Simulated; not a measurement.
System: Mg2Ge (Fm-3m).

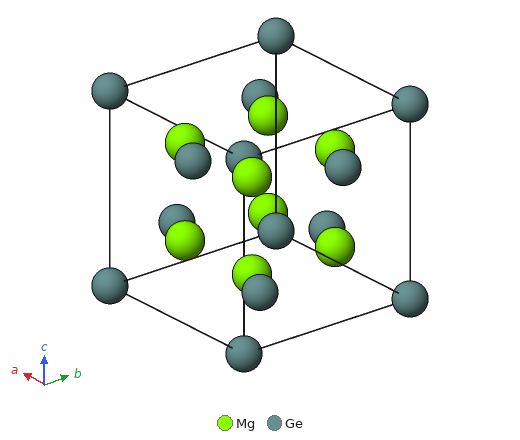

The structure (magnesium green, germanium teal). Some periodic images of atoms are drawn too.

The database entry behind the starting cell differs from later determinations by our own check (0.1 to 0.3 % short, probably kX units), so it need not match the best structure at ambient conditions.

```cif
data_structure
_symmetry_space_group_name_H-M 'P 1'
_symmetry_Int_Tables_number 1
_cell_length_a 4.5099
_cell_length_b 4.5099
_cell_length_c 4.5099
_cell_angle_alpha 60.000
_cell_angle_beta 60.000
_cell_angle_gamma 60.000
_cell_volume 64.86
loop_
_atom_site_label
_atom_site_type_symbol
_atom_site_fract_x
_atom_site_fract_y
_atom_site_fract_z
_atom_site_occupancy
Mg1 Mg 0.25000 0.25000 0.25000 1
Mg2 Mg 0.75000 0.75000 0.75000 1
Ge3 Ge 0.00000 0.00000 0.00000 1
```

The cell and positions come from the Crystallography Open Database and are kept as given unless a step says otherwise.

Gaps computed with an electronic-structure code without a self-energy: LDA 0.13 eV, PBEsol 0.08 eV, PBE 0.14 eV, PBE+SOC 0.08 eV and PBE0 1.15 eV.

**Question.** What gap should G0W0 on PBE give (4×4×4 mesh, 416 empty bands, screening to 200 eV, PAW set soft_1 files)?

About 0.52 eV: on its mesh the run moves the gap from 0.11 eV by +0.41 eV. Among the scalar-relativistic levels given, PBE is nearest (−0.38 eV). Spin-orbit coupling is not in that value; its −0.06 eV at the PBE level would bring it to about 0.46 eV. Bands and cutoff are finite, so the gap is not at the basis limit. The miss can reach some tenths of an eV and take either sign; the mesh is an error of its own. The 4×4×4 mesh is coarse for this cell (its supercell is 18 Å along the shortest edge). The RPA ε∞ on it, from the PBE start, is 37.81; such meshes misread the long-range screening, most where the gap is narrow. The RPA ε∞ on this mesh reaches over 25; with a narrow direct gap a coarse mesh can overstate it, and the correction is then too small. The many-body steps are scalar-relativistic: spin-orbit coupling is not in them.

Wall times in the study that this comes from, which may hold more runs than are used here (Mg2Ge, 3 atoms, cutoff 420 eV), all on 1 × NVIDIA GB200 (shared by up to 2 runs) with 24 threads of Arm Neoverse V2, shared host:

| run | level | k-mesh | empty bands | screening cutoff | frequencies | wall time |
| --- | --- | --- | --- | --- | --- | --- |
| SCF and bands | PBE | 6×6×6 | – | – | – | 1.3 s |
| G0W0 | PBE | 4×4×4 | 416 | 200 eV | contour deformation | 3.9 s |
| SCF and bands | PBE, spin-orbit | 6×6×6 | – | – | – | 2.3 s |
| SCF and bands | PBE0 | 4×4×4 | – | – | – | 3.5 s |
| SCF and bands | LDA | 6×6×6 | – | – | – | 1.4 s |
| SCF and bands | PBEsol | 6×6×6 | – | – | – | 1.4 s |

[Paths, hosts, dates, memory and timing lines, banners, echoed tables and standing remarks are left out of the program output.]

[Logs are printed without paths, hosts, clocks, repeated set-up lines and the standing remarks that a program may print on its own settings, such as how far it seeks lower states.]

[Runs of the session that timed out or met a known fault of the program may be left out.]

[Cells called generated may have been cut or substituted from an entry of the Crystallography Open Database or the Materials Project.]

[Hosts, paths, dates, database ids (printed as entryN), source tags and the programs' standing remarks are cut or masked in the printed files.]
